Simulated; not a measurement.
Geometry relaxation, with input and output: BSi$_{2}$H$_{6}$ (charge +1)

System: BSi$_{2}$H$_{6}$, charge +1.
Method: RKS PBE0-D4/def2-TZVP.

Figures and captions count atoms from 1; the log counts them from 0 in places.

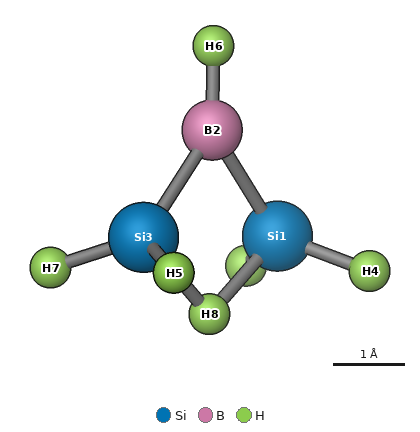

Fig. 1: The input geometry (ball-and-stick view, seen at a tilt; atoms are numbered from 1 in the order of the input).

## The input
```yaml
crystal:
  periodic: [false, false, false]
  atoms:
    - {symbol: Si, position_ang: [-0.747234, -0.128932, -0.488520]}
    - {symbol: B, position_ang: [0.976103, 0.878256, -0.299553]}
    - {symbol: Si, position_ang: [1.476568, -0.776447, 0.719642]}
    - {symbol: H, position_ang: [-1.012488, -0.924769, -1.729012]}
    - {symbol: H, position_ang: [2.238770, -1.870904, 0.038813]}
    - {symbol: H, position_ang: [1.459934, 1.927840, -0.626594]}
    - {symbol: H, position_ang: [1.370475, -0.794125, 2.213189]}
    - {symbol: H, position_ang: [-0.080022, -1.417777, 0.416107]}
    - {symbol: H, position_ang: [-1.880936, 0.154046, 0.448073]}
basis:
  gaussian: {orbitals: def2-TZVP}
total_charge: 1
hamiltonian: {xc: pbe0, dispersion: d4}
relax: {f_tol: 0.005, max_steps: 200}
```

Run on 2 threads of Arm Neoverse V2, 23 GiB of memory available, shared host.

Command:
```bash
dft run in.yaml --threads 2 --pin off --events-out ev --progress --plain --max-ram 4352MiB
```

## What the program printed
```
Functional definition: PBE0
  name "PBE0"
  cite "Adamo & Barone, J. Chem. Phys. 110, 6158 (1999) doi:10.1063/1.478522"
  cite "Perdew, Burke & Ernzerhof, Phys. Rev. Lett. 77, 3865 (1996) doi:10.1103/PhysRevLett.77.3865"
  parent pbe
  parameter a = 0.25
  parameter kappa = 0.804
  parameter beta = 0.06672455060314922
  exchange = (1 - a)*pbe_x(kappa = kappa, mu = beta*pi^2/3) + a*exact_x
  correlation = pbe_c(beta = beta)
969 factors; their error is unknown
mean field evaluation 1: about -16510.0436 eV, gradient 2.6e1 eV
mean field evaluation 2: about -16510.1557 eV, gradient 2.5e1 eV
mean field evaluation 4: about -16512.3684 eV, gradient 6.8e-1 eV
mean field evaluation 8: about -16512.4306 eV, gradient 1.8e-1 eV
mean field -16512.43069585 eV, -606.8206355450 hartree, gradient 4.1e-5 eV, S^2 0.000000; 0 other end points of the search recorded, 0 dependent functions left out
the calculation of the forces begins
reference -16512.43073392 eV, -606.8206369441 hartree; 19, 19 occupied and 122, 122 virtual orbitals, 969 factors
relax step   1: F+E_penalty+E_count = -16512.55663325 eV  Δ(F+E_penalty+E_count) = +0.000e0 eV  max|allowed force component| = 4.760e-1 eV/Å  Δτ_max = 0.0000 Å  (24 SCF iters, accepted)
these checks for a lower state are left out or cut short: starts, cluster_reference, orbital_swaps, neighbouring_geometries, increment
969 factors; their error is unknown
mean field evaluation 16: about -16512.3900 eV, gradient 1.3e0 eV
mean field -16512.45408854 eV, -606.8214952103 hartree, gradient 5.6e-6 eV, S^2 0.000000; 0 other end points of the search recorded, 0 dependent functions left out
the calculation of the forces begins
reference -16512.45412656 eV, -606.8214966077 hartree; 19, 19 occupied and 122, 122 virtual orbitals, 969 factors
relax step   2: F+E_penalty+E_count = -16512.58021050 eV  Δ(F+E_penalty+E_count) = -2.358e-2 eV  max|allowed force component| = 1.217e-1 eV/Å  Δτ_max = 0.0265 Å  (29 SCF iters, accepted)
these checks for a lower state are left out or cut short: starts, cluster_reference, orbital_swaps, neighbouring_geometries, increment
969 factors; their error is unknown
mean field -16512.45550569 eV, -606.8215472898 hartree, gradient 5.5e-6 eV, S^2 0.000000; 0 other end points of the search recorded, 0 dependent functions left out
the calculation of the forces begins
reference -16512.45554364 eV, -606.8215486845 hartree; 19, 19 occupied and 122, 122 virtual orbitals, 969 factors
relax step   3: F+E_penalty+E_count = -16512.58183847 eV  Δ(F+E_penalty+E_count) = -1.628e-3 eV  max|allowed force component| = 4.222e-2 eV/Å  Δτ_max = 0.0135 Å  (29 SCF iters, accepted)
these checks for a lower state are left out or cut short: starts, cluster_reference, orbital_swaps, neighbouring_geometries, increment
969 factors; their error is unknown
mean field evaluation 32: about -16512.4557 eV, gradient 9.1e-5 eV
mean field -16512.45566746 eV, -606.8215532345 hartree, gradient 1.1e-5 eV, S^2 0.000000; 0 other end points of the search recorded, 0 dependent functions left out
the calculation of the forces begins
reference -16512.45570542 eV, -606.8215546297 hartree; 19, 19 occupied and 122, 122 virtual orbitals, 969 factors
relax step   4: F+E_penalty+E_count = -16512.58197194 eV  Δ(F+E_penalty+E_count) = -1.335e-4 eV  max|allowed force component| = 4.701e-3 eV/Å  Δτ_max = 0.0042 Å  (22 SCF iters, accepted)
```

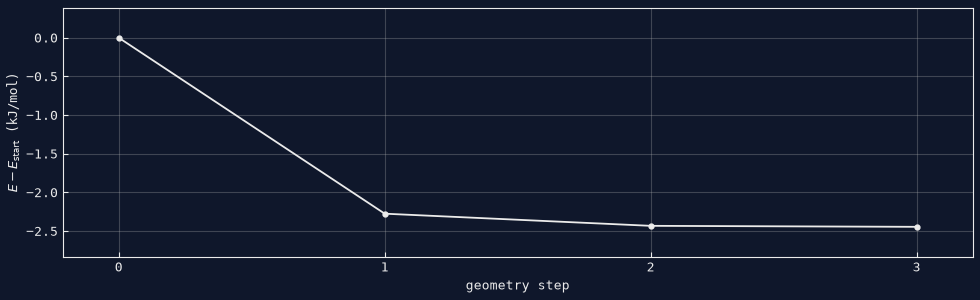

Fig. 2: Progress of the relaxation, step by step (the first geometry is step 0 here and step 1 in the log).

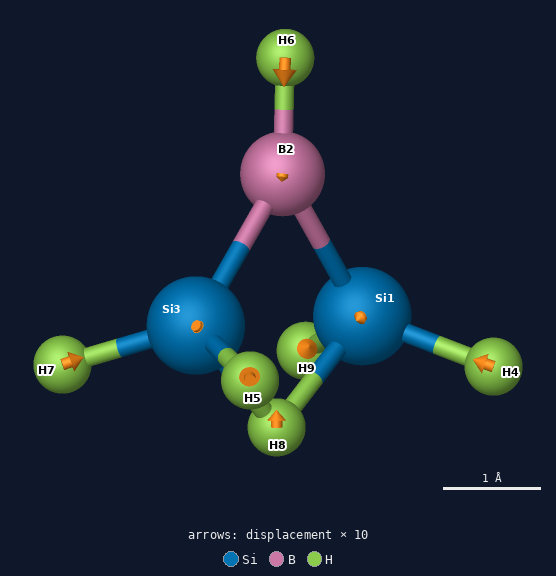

Fig. 3: The starting structure with the displacements as orange arrows, magnified 10 times (ball-and-stick view, seen at a tilt). The two geometries are laid on each other by the best rigid fit. Over 3 geometry steps the energy falls by 2.44 kJ/mol. Largest force component: 0.48 eV/Å at the start, 0.0047 eV/Å at the end. The atom that moves furthest after the best rigid fit is H6 (0.031 Å). By element the largest moves are H 0.031 Å, Si 0.011 Å, B 0.008 Å. Distances before and after: B2–H6 1.201 → 1.179 Å, Si1–H8 1.710 → 1.689 Å, Si1–H4 1.498 → 1.478 Å, B2–Si3 2.007 → 1.997 Å. (Atoms are counted from 1 in the order of the input.)

```
969 factors; their error is unknown
mean field -16512.45566746 eV, -606.8215532345 hartree, gradient 1.4e-5 eV, S^2 0.000000; 1 other end points of the search recorded, 0 dependent functions left out
the calculation of the forces begins
reference -16512.45570542 eV, -606.8215546297 hartree; 19, 19 occupied and 122, 122 virtual orbitals, 969 factors
Total energy: -16512.58200990 eV, -606.8261962338 hartree
Atom 0 at    -0.741115    -0.135417    -0.482864 Å, force     0.001305    -0.001172     0.001085 eV/Å
Atom 1 at     0.973958     0.870554    -0.296771 Å, force     0.002333     0.003093    -0.000317 eV/Å
Atom 2 at     1.467463    -0.777936     0.716828 Å, force    -0.002590     0.000279    -0.001302 eV/Å
Atom 3 at    -1.003794    -0.914941    -1.710252 Å, force    -0.000306    -0.000491    -0.001459 eV/Å
Atom 4 at     2.223255    -1.853658     0.042479 Å, force     0.001040    -0.000967    -0.000670 eV/Å
Atom 5 at     1.448343     1.900880    -0.617807 Å, force     0.001096     0.003083    -0.001178 eV/Å
Atom 6 at     1.365735    -0.789615     2.190822 Å, force     0.000212     0.000241     0.001538 eV/Å
Atom 7 at    -0.071855    -1.401948     0.411505 Å, force    -0.001877    -0.004701     0.001574 eV/Å
Atom 8 at    -1.860820     0.149269     0.438205 Å, force    -0.001212     0.000634     0.000730 eV/Å
Dipole moment:    -0.002888    -0.006362     0.001987 e Å
```

## Trajectory as extended XYZ (Å, eV, eV/Å), 4 frames, from step=1 to step=4
```
9
Properties=species:S:1:pos:R:3:forces:R:3 step=1 energy=-16512.55663
Si   -0.7472   -0.1289   -0.4885   -0.1622  -0.2156   0.0425
B     0.9761    0.8783   -0.2996    0.1571   0.3083  -0.0916
Si    1.4766   -0.7764    0.7196   -0.0522  -0.2368   0.0973
H    -1.0125   -0.9248   -1.7290    0.0564   0.2016   0.2865
H     2.2388   -1.8709    0.0388   -0.1699   0.2671   0.1573
H     1.4599    1.9278   -0.6266   -0.2199  -0.4760   0.1486
H     1.3705   -0.7941    2.2132    0.0339   0.0152  -0.3511
H    -0.0800   -1.4178    0.4161    0.0937   0.1921  -0.0580
H    -1.8809    0.1540    0.4481    0.2630  -0.0558  -0.2314
9
Properties=species:S:1:pos:R:3:forces:R:3 step=2 energy=-16512.58021
Si   -0.7459   -0.1347   -0.4851   -0.0102  -0.0372   0.0143
B     0.9730    0.8693   -0.2966    0.0499   0.0956  -0.0265
Si    1.4721   -0.7797    0.7196   -0.0260  -0.0289   0.0033
H    -1.0119   -0.9135   -1.7181    0.0204   0.0396   0.0747
H     2.2333   -1.8578    0.0447   -0.0496   0.0607   0.0359
H     1.4500    1.9045   -0.6189   -0.0569  -0.1217   0.0373
H     1.3736   -0.7910    2.1986   -0.0009   0.0004  -0.0863
H    -0.0721   -1.4032    0.4120    0.0041   0.0125  -0.0045
H    -1.8710    0.1534    0.4359    0.0694  -0.0209  -0.0482
9
Properties=species:S:1:pos:R:3:forces:R:3 step=3 energy=-16512.58184
Si   -0.7394   -0.1358   -0.4820   -0.0055   0.0049  -0.0043
B     0.9750    0.8730   -0.2974   -0.0170  -0.0422   0.0131
Si    1.4658   -0.7773    0.7159    0.0064   0.0025   0.0016
H    -1.0024   -0.9154   -1.7086   -0.0008  -0.0040  -0.0105
H     2.2212   -1.8531    0.0421    0.0067  -0.0064  -0.0061
H     1.4493    1.9027   -0.6184    0.0055   0.0137  -0.0042
H     1.3642   -0.7896    2.1894   -0.0001   0.0018   0.0110
H    -0.0736   -1.4056    0.4126    0.0126   0.0253  -0.0074
H    -1.8590    0.1482    0.4386   -0.0079   0.0044   0.0069
9
Properties=species:S:1:pos:R:3:forces:R:3 step=4 energy=-16512.58197
Si   -0.7411   -0.1354   -0.4829    0.0013  -0.0012   0.0011
B     0.9740    0.8706   -0.2968    0.0023   0.0031  -0.0003
Si    1.4675   -0.7779    0.7168   -0.0026   0.0003  -0.0013
H    -1.0038   -0.9149   -1.7103   -0.0003  -0.0005  -0.0015
H     2.2233   -1.8537    0.0425    0.0010  -0.0010  -0.0007
H     1.4483    1.9009   -0.6178    0.0011   0.0031  -0.0012
H     1.3657   -0.7896    2.1908    0.0002   0.0002   0.0015
H    -0.0719   -1.4019    0.4115   -0.0019  -0.0047   0.0016
H    -1.8608    0.1493    0.4382   -0.0012   0.0006   0.0007
```

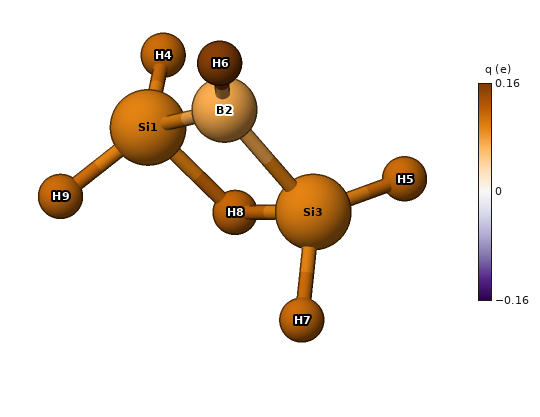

Fig. 4: Mulliken charges, as the colour of each atom (ball-and-stick view, seen at a tilt; atoms are numbered from 1 in the order of the input). By element: Si +0.10, B +0.07 and H +0.11 to +0.16 e.

## Summary

```json
{"quantity": "outcome", "value": "converged"}
{"quantity": "total energy", "value": "−16512.5820 eV"}
{"quantity": "mean-field energy", "value": "−16512.4557 eV"}
{"quantity": "dispersion energy", "value": "−0.1263 eV"}
{"quantity": "SCF solution under orbital rotations", "value": "stable"}
{"quantity": "largest force (length of the vector) at the end", "value": "0.005 eV/Å"}
{"quantity": "wall time", "value": "11 s (CPU time 21 s)"}
{"quantity": "peak memory", "value": "0.27 GiB"}
```
